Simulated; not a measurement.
Geometry relaxation, with input and output: ZnS (part 1 of 3)

The run: geometry relaxation of ZnS (interface cell, 16 atoms in the cell). Method and program: DFT PBEsol, scalar-relativistic, plane waves, PAW, no spin polarisation.

The structure derives from an entry of the Crystallography Open Database. It belongs to a series of runs on one base structure; here: antiphase boundary on (1 1 0), species swapped. Figures and captions count atoms from 1; the log counts them from 0 in places.

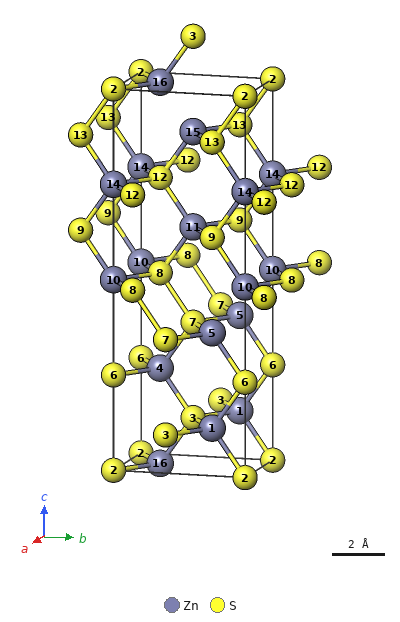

**Figure 1.** The input geometry (ball-and-stick view of the cell of the calculation, seen slightly off an axis; bonded neighbours outside the cell are drawn too; atoms are numbered from 1 in the order of the input).

**The input**
```yaml
crystal:
  lattice:
    - [3.7869388785, 0.0, 0.0]
    - [0.0, 5.3555403218, 0.0]
    - [0.0, 0.0, 15.1477555138]
  atoms:
    - { symbol: Zn, position: [1.0, 0.75, 0.125] }
    - { symbol: S, position: [0.0, 0.0, 0.0] }
    - { symbol: S, position: [0.5, 0.5, 0.125] }
    - { symbol: Zn, position: [0.5, 0.25, 0.25] }
    - { symbol: Zn, position: [1.0, 0.75, 0.375] }
    - { symbol: S, position: [0.0, 0.0, 0.25] }
    - { symbol: S, position: [0.5, 0.5, 0.375] }
    - { symbol: S, position: [0.5, 0.25, 0.5] }
    - { symbol: S, position: [1.0, 0.75, 0.625] }
    - { symbol: Zn, position: [0.0, 0.0, 0.5] }
    - { symbol: Zn, position: [0.5, 0.5, 0.625] }
    - { symbol: S, position: [0.5, 0.25, 0.75] }
    - { symbol: S, position: [1.0, 0.75, 0.875] }
    - { symbol: Zn, position: [0.0, 0.0, 0.75] }
    - { symbol: Zn, position: [0.5, 0.5, 0.875] }
    - { symbol: Zn, position: [0.5, 0.25, 1.0] }
basis:
  ecutwfc: 420
kpoints:
  mp_grid: { grid: [8, 6, 2] }
hamiltonian:
  xc: pbesol
scf:
  occupations: { method: gaussian, width: 0.05 }
output:
  forces: true
  stress: true
  eigenvalues: true
  populations: true
  write_density: true
  write_potential: true
  elf: true
  volumetric_format: npy
relax:
  adjacent_minimum: "off"
  f_tol: 0.02
  max_steps: 45
  cell: { fix: [a, b, alpha, beta, gamma], stress_tol: 0.1 }
```

Launch command:
```bash
dft run input.yaml --threads 2 --pin off --max-ram 5120MiB --backend cpu --events-out ev --progress --plain --runs-dir out
```

**Output**
```
Engine: dft, x86_64-unknown-linux-gnu
Pseudopotentials: kind: paw
Pseudopotential: Zn, paw, valence charge 12, recommended cutoff 420 eV (normal), Zn.paw
Pseudopotential: S, paw, valence charge 6, recommended cutoff 420 eV (normal), S.paw
Functional definition: PBEsol
  exchange = pbesol_x
  correlation = pbesol_c
Crystal: 16 atoms, lattice volume = 307.213 Å³
Basis set: ecut = 420 eV, 5983 PW (Γ), exchange–correlation on 54×72×216 points (8 copies of the dense FFT grid, shifted against one another)
Bands: 88, of which v1, the nominal top of the filled ones, is band 72 counted from 1 (71 counted from 0)
Symmetry: 8 space group operations
Space group: Pnnm (ITA 58), of the structure as read, at distance tolerance 6.7e-5 Å
k-points: 40 of 96
Non-local potential: Zn, projectors of the file, l = 0: 2, l = 1: 2, l = 2: 3, l = 3: 1
Non-local potential: S, projectors of the file, l = 0: 2, l = 1: 2, l = 2: 2
PAW form: soft (Blöchl's): semilocal exchange-correlation on the pseudo side does not see the compensation charge
PAW frozen core: Zn, regenerated for the run's functional, and the local potential with it (the file was generated under x = pbe(κ = 0.804, μ = 0.2195149727645171), c = pbe(β = 0.06672455060314922))
PAW frozen core: S, regenerated for the run's functional, and the local potential with it (the file was generated under x = pbe(κ = 0.804, μ = 0.2195149727645171), c = pbe(β = 0.06672455060314922))
PAW one-centre angular grid: Zn, 590 points (default); XC on 64 Gauss nodes
PAW one-centre angular grid: S, 110 points (default); XC on 64 Gauss nodes
Initial density: superposition of atomic densities (neutral atoms: chi_scale 0, normalization atom), corrected by the library's trained network
Initial wavefunctions: pseudopotential atomic-orbital guess
Functional: x = pbesol(κ = 0.804, μ = 0.12345679012345678), c = pbesol(β = 0.046)
SCF iter   1: F=—  HF=-33333.175720 eV  |F-HF|=—  |Δ(HF+E_count)|=         —  Δρ=9.35e-3  dr2=5.05e-1  ethr=1.77e-3  ⟨swp⟩=6.2  Hψ=14979  notcnv=0  defer=181
preconditioner: auto → LDOS  [metal: Δε(μ)=0.008 eV  Ē_g=10.312 eV  σ=0.050 eV  W_gap=0.09  n_scr=84 (ndim 8)  ℏωp=25.4 eV  f_vac=0.018  D(μ)=5.96/eV (n_scr^D=32)  β→1.0]
SCF iter   2: F=—  HF=-33333.096523 eV  |F-HF|=—  |Δ(HF+E_count)|=   7.92e-2  Δρ=6.01e-3  dr2=8.83e-2  ethr=3.51e-4  ⟨swp⟩=2.2  Hψ=6956  notcnv=0  defer=328
SCF iter   3: F=—  HF=-33333.103186 eV  |F-HF|=—  |Δ(HF+E_count)|=   6.66e-3  Δρ=6.23e-3  dr2=7.54e-2  ethr=6.13e-5  ⟨swp⟩=2.0  Hψ=6208  notcnv=0  defer=328
SCF iter   4: F=—  HF=-33333.067151 eV  |F-HF|=—  |Δ(HF+E_count)|=   3.60e-2  Δρ=8.55e-4  dr2=4.73e-3  ethr=5.23e-5  ⟨swp⟩=2.0  Hψ=6964  notcnv=0  defer=320
SCF iter   5: F=—  HF=-33333.066676 eV  |F-HF|=—  |Δ(HF+E_count)|=   4.75e-4  Δρ=4.06e-4  dr2=6.71e-4  ethr=3.29e-6  ⟨swp⟩=2.6  Hψ=6022  notcnv=0  defer=320
SCF iter   6: F=—  HF=-33333.066619 eV  |F-HF|=—  |Δ(HF+E_count)|=   5.72e-5  Δρ=2.15e-4  dr2=1.49e-4  ethr=4.66e-7  ⟨swp⟩=2.0  Hψ=5759  notcnv=0  defer=320
SCF iter   7: F=—  HF=-33333.066601 eV  |F-HF|=—  |Δ(HF+E_count)|=   1.85e-5  Δρ=7.30e-5  dr2=3.34e-5  ethr=1.04e-7  ⟨swp⟩=2.0  Hψ=5765  notcnv=0  defer=320
SCF iter   8: F=—  HF=-33333.066888 eV  |F-HF|=—  |Δ(HF+E_count)|=   2.87e-4  Δρ=2.43e-5  dr2=3.02e-6  ethr=2.32e-8  ⟨swp⟩=3.0  Hψ=6005  notcnv=0  defer=320
SCF iter   9: F=—  HF=-33333.066888 eV  |F-HF|=—  |Δ(HF+E_count)|=   4.21e-7  Δρ=6.61e-6  dr2=1.91e-7  ethr=2.10e-9  ⟨swp⟩=2.0  Hψ=3961  notcnv=0  defer=320
SCF iter  10: F=-33333.066888 eV  HF=-33333.066888 eV  |F-HF|=2.31e-9  |Δ(HF+E_count)|=   4.70e-8  Δρ=1.93e-6  dr2=1.21e-8  ethr=6.94e-11  ⟨swp⟩=14.2  Hψ=25896  notcnv=0
SCF 1 converged in 10 iterations: F = -33333.066888 eV  dr2 = 1.21e-8
  greatest PAW one-centre occupation: 0.983 electrons in one spin orbital (limit 2), on the Zn atom at site 13 (counted from 0), in its partial waves of l = 2
relax step   1: F+E_penalty+E_count = -33333.06688850 eV  Δ(F+E_penalty+E_count) = +0.000e0 eV  max|allowed force component| = 6.721e-1 eV/Å  Δτ_max = 0.0000 Å  P = +2.284 GPa  Ω = 307.213 Å³  fix = [a, b, alpha, beta, gamma]  reactions: a +1.800, b +2.495 GPa  (10 SCF iters, dr2 threshold 1.00e-7 eV, accepted)
Crystal: 16 atoms, lattice volume = 311.424 Å³
Basis set: ecut = 420 eV, 6043 PW (Γ), exchange–correlation on 54×72×216 points (8 copies of the dense FFT grid, shifted against one another)
Initial density: handed on by an earlier stage of this run
Initial wavefunctions: those handed on with the density
iter 1 solved again at ethr=7.18e-5 eV; its pass at ethr=3.10e-3 eV (dr2=1.03e-1 eV) is discarded
SCF iter   1: F=—  HF=-33333.353816 eV  |F-HF|=—  |Δ(HF+E_count)|=         —  Δρ=7.99e-3  dr2=1.04e-1  ethr=7.18e-5  ⟨swp⟩=2.9  Hψ=16478  notcnv=0  defer=3
preconditioner: auto → LDOS  [metal: Δε(μ)=0.007 eV  Ē_g=10.265 eV  σ=0.050 eV  W_gap=0.08  n_scr=84 (ndim 8)  ℏωp=25.3 eV  f_vac=0.012  D(μ)=8.04/eV (n_scr^D=54)  β→1.0]
SCF iter   2: F=—  HF=-33333.337878 eV  |F-HF|=—  |Δ(HF+E_count)|=   1.59e-2  Δρ=2.58e-3  dr2=1.92e-2  ethr=7.18e-5  ⟨swp⟩=2.6  Hψ=7103  notcnv=0  defer=9
SCF iter   3: F=—  HF=-33333.335134 eV  |F-HF|=—  |Δ(HF+E_count)|=   2.74e-3  Δρ=2.20e-3  dr2=1.06e-2  ethr=1.33e-5  ⟨swp⟩=2.1  Hψ=6856  notcnv=0  defer=15
SCF iter   4: F=—  HF=-33333.330703 eV  |F-HF|=—  |Δ(HF+E_count)|=   4.43e-3  Δρ=4.08e-4  dr2=8.89e-4  ethr=7.34e-6  ⟨swp⟩=2.0  Hψ=6013  notcnv=0  defer=15
SCF iter   5: F=—  HF=-33333.330253 eV  |F-HF|=—  |Δ(HF+E_count)|=   4.50e-4  Δρ=1.58e-4  dr2=1.08e-4  ethr=6.17e-7  ⟨swp⟩=2.0  Hψ=5706  notcnv=0  defer=15
SCF iter   6: F=—  HF=-33333.330232 eV  |F-HF|=—  |Δ(HF+E_count)|=   2.05e-5  Δρ=6.35e-5  dr2=1.79e-5  ethr=7.50e-8  ⟨swp⟩=2.0  Hψ=5723  notcnv=0  defer=15
SCF iter   7: F=—  HF=-33333.330228 eV  |F-HF|=—  |Δ(HF+E_count)|=   3.67e-6  Δρ=2.48e-5  dr2=3.35e-6  ethr=1.24e-8  ⟨swp⟩=2.0  Hψ=5741  notcnv=0  defer=15
SCF iter   8: F=-33333.330228 eV  HF=-33333.330228 eV  |F-HF|=9.46e-8  |Δ(HF+E_count)|=   5.44e-7  Δρ=8.42e-6  dr2=2.86e-7  ethr=1.11e-9  ⟨swp⟩=13.4  Hψ=30404  notcnv=0
SCF 2 converged in 8 iterations: F = -33333.330228 eV  dr2 = 2.86e-7
[... from here on the iterations of each SCF are left out, up to the last one ...]
relax step   2: F+E_penalty+E_count = -33333.33022776 eV  Δ(F+E_penalty+E_count) = -2.633e-1 eV  max|allowed force component| = 2.828e-1 eV/Å  Δτ_max = 0.1027 Å  P = +0.940 GPa  Ω = 311.424 Å³  energy of the carried Pulay correction = -1.553e-3 eV  fix = [a, b, alpha, beta, gamma]  reactions: a +0.942, b +1.492 GPa  (8 SCF iters, dr2 threshold 1.60e-6 eV, accepted)
Crystal: 16 atoms, lattice volume = 312.398 Å³
Basis set: ecut = 420 eV, 6059 PW (Γ), exchange–correlation on 54×72×216 points (8 copies of the dense FFT grid, shifted against one another)
preconditioner: auto → LDOS  [metal: Δε(μ)=0.002 eV  Ē_g=10.241 eV  σ=0.050 eV  W_gap=0.03  n_scr=84 (ndim 8)  ℏωp=25.2 eV  f_vac=0.011  D(μ)=4.41/eV (n_scr^D=16)  β→1.0]
SCF 3 converged in 8 iterations: F = -33333.436281 eV  dr2 = 5.31e-7
  Residual-converged pass: ⟨swp⟩=1.0  Hψ=3680  notcnv=0  max |occ|·‖R‖ = 7.0e-9 eV (tolerance 1.0e-8 eV)  dr2=5.31e-7  dr2_onsite=2.14e-8  max |Δocc| = 1.0e-10
relax step   3: F+E_penalty+E_count = -33333.43628068 eV  Δ(F+E_penalty+E_count) = -1.061e-1 eV  max|allowed force component| = 5.548e-1 eV/Å  Δτ_max = 0.1962 Å  P = +0.250 GPa  Ω = 312.398 Å³  energy of the carried Pulay correction = -1.910e-3 eV  fix = [a, b, alpha, beta, gamma]  reactions: a +0.296, b +1.420 GPa  (8 SCF iters, dr2 threshold 1.60e-6 eV, accepted)
Crystal: 16 atoms, lattice volume = 309.590 Å³
Basis set: ecut = 420 eV, 6027 PW (Γ), exchange–correlation on 54×72×216 points (8 copies of the dense FFT grid, shifted against one another)
preconditioner: auto → Resta (q_TF=auto, 2.402 Å⁻¹)  ε∞=7.1  [insulator: Δε(μ)=0.146 eV  Ē_g=10.244 eV  σ=0.050 eV  W_gap=0.64  n_scr=84 (ndim 8)  ℏωp=25.3 eV  f_vac=0.008  D(μ)=0.87/eV (n_scr^D=2)  ε∞_Penn≈7.1]
SCF 4 converged in 8 iterations: F = -33333.543897 eV  dr2 = 3.85e-7
relax step   4: F+E_penalty+E_count = -33333.54389680 eV  Δ(F+E_penalty+E_count) = -1.076e-1 eV  max|allowed force component| = 7.429e-1 eV/Å  Δτ_max = 0.1189 Å  P = +0.465 GPa  Ω = 309.590 Å³  energy of the carried Pulay correction = -8.793e-4 eV  fix = [a, b, alpha, beta, gamma]  reactions: a +1.025, b +1.605 GPa  (8 SCF iters, dr2 threshold 1.60e-6 eV, accepted)
Crystal: 16 atoms, lattice volume = 305.750 Å³
Basis set: ecut = 420 eV, 5971 PW (Γ), exchange–correlation on 54×72×216 points (8 copies of the dense FFT grid, shifted against one another)
preconditioner: auto → Resta (q_TF=auto, 2.407 Å⁻¹)  ε∞=7.1  [insulator: Δε(μ)=0.858 eV  Ē_g=10.279 eV  σ=0.050 eV  W_gap=1.00  n_scr=84 (ndim 8)  ℏωp=25.5 eV  f_vac=0.010  D(μ)=0.00/eV (n_scr^D=0)  ε∞_Penn≈7.1]
SCF 5 converged in 8 iterations: F = -33333.767001 eV  dr2 = 5.37e-7
relax step   5: F+E_penalty+E_count = -33333.76700129 eV  Δ(F+E_penalty+E_count) = -2.231e-1 eV  max|allowed force component| = 4.006e-1 eV/Å  Δτ_max = 0.1952 Å  P = +1.072 GPa  Ω = 305.750 Å³  energy of the carried Pulay correction = +5.448e-4 eV  fix = [a, b, alpha, beta, gamma]  reactions: a +0.781, b +1.769 GPa  (8 SCF iters, dr2 threshold 1.60e-6 eV, accepted)
Crystal: 16 atoms, lattice volume = 309.247 Å³
Basis set: ecut = 420 eV, 6019 PW (Γ), exchange–correlation on 54×72×216 points (8 copies of the dense FFT grid, shifted against one another)
preconditioner: auto → Resta (q_TF=auto, 2.402 Å⁻¹)  ε∞=7.1  [insulator: Δε(μ)=0.458 eV  Ē_g=10.269 eV  σ=0.050 eV  W_gap=1.00  n_scr=84 (ndim 8)  ℏωp=25.3 eV  f_vac=0.011  D(μ)=0.00/eV (n_scr^D=0)  ε∞_Penn≈7.1]
SCF 6 converged in 8 iterations: F = -33333.819415 eV  dr2 = 3.05e-7
  Residual-converged pass: ⟨swp⟩=1.0  Hψ=3680  notcnv=0  max |occ|·‖R‖ = 7.0e-9 eV (tolerance 1.0e-8 eV)  dr2=3.05e-7  dr2_onsite=1.63e-7  max |Δocc| = 3.1e-21
relax step   6: F+E_penalty+E_count = -33333.81941528 eV  Δ(F+E_penalty+E_count) = -5.241e-2 eV  max|allowed force component| = 4.523e-1 eV/Å  Δτ_max = 0.1922 Å  P = +1.259 GPa  Ω = 309.247 Å³  energy of the carried Pulay correction = -7.529e-4 eV  fix = [a, b, alpha, beta, gamma]  reactions: a +0.938, b +1.859 GPa  (8 SCF iters, dr2 threshold 1.60e-6 eV, accepted)
Crystal: 16 atoms, lattice volume = 313.255 Å³
Basis set: ecut = 420 eV, 6083 PW (Γ), exchange–correlation on 54×72×216 points (8 copies of the dense FFT grid, shifted against one another)
preconditioner: auto → Resta (q_TF=auto, 2.397 Å⁻¹)  ε∞=7.1  [insulator: Δε(μ)=0.638 eV  Ē_g=10.162 eV  σ=0.050 eV  W_gap=1.00  n_scr=84 (ndim 8)  ℏωp=25.2 eV  f_vac=0.012  D(μ)=0.00/eV (n_scr^D=0)  ε∞_Penn≈7.1]
SCF 7 converged in 8 iterations: F = -33333.840642 eV  dr2 = 1.82e-7
relax step   7: F+E_penalty+E_count = -33333.84064196 eV  Δ(F+E_penalty+E_count) = -2.123e-2 eV  max|allowed force component| = 3.000e-1 eV/Å  Δτ_max = 0.1334 Å  P = +0.019 GPa  Ω = 313.255 Å³  energy of the carried Pulay correction = -2.222e-3 eV  fix = [a, b, alpha, beta, gamma]  reactions: a -0.224, b +0.899 GPa  (8 SCF iters, dr2 threshold 1.60e-6 eV, accepted)
Crystal: 16 atoms, lattice volume = 311.047 Å³
Basis set: ecut = 420 eV, 6039 PW (Γ), exchange–correlation on 54×72×216 points (8 copies of the dense FFT grid, shifted against one another)
preconditioner: auto → Resta (q_TF=auto, 2.400 Å⁻¹)  ε∞=7.1  [insulator: Δε(μ)=0.566 eV  Ē_g=10.195 eV  σ=0.050 eV  W_gap=1.00  n_scr=84 (ndim 8)  ℏωp=25.3 eV  f_vac=0.010  D(μ)=0.00/eV (n_scr^D=0)  ε∞_Penn≈7.1]
SCF 8 converged in 6 iterations: F = -33333.885665 eV  dr2 = 1.27e-6
relax step   8: F+E_penalty+E_count = -33333.88566522 eV  Δ(F+E_penalty+E_count) = -4.502e-2 eV  max|allowed force component| = 8.698e-2 eV/Å  Δτ_max = 0.0607 Å  P = +0.443 GPa  Ω = 311.047 Å³  energy of the carried Pulay correction = -1.415e-3 eV  fix = [a, b, alpha, beta, gamma]  reactions: a +0.295, b +1.358 GPa  (6 SCF iters, dr2 threshold 1.60e-6 eV, accepted)
Crystal: 16 atoms, lattice volume = 310.270 Å³
preconditioner: auto → Resta (q_TF=auto, 2.401 Å⁻¹)  ε∞=7.1  [insulator: Δε(μ)=0.537 eV  Ē_g=10.201 eV  σ=0.050 eV  W_gap=1.00  n_scr=84 (ndim 8)  ℏωp=25.3 eV  f_vac=0.010  D(μ)=0.00/eV (n_scr^D=0)  ε∞_Penn≈7.1]
the search or the solves at the SCF's close seem to have found levels that the self-consistency loop had missed (the run counts 2). By its estimate they hold under 1e-12 electrons; where the run keeps them, the occupations were computed again with them
SCF 9 converged in 6 iterations: F = -33333.890026 eV  dr2 = 1.60e-7
```

The PBEsol cell relaxation behind this (16 atoms in its input) took 4.7 min on 2 threads of Intel Xeon Gold 6455B (Sapphire Rapids), with a peak memory of 1.2 GiB. The host was shared with other jobs. The program was a development build.
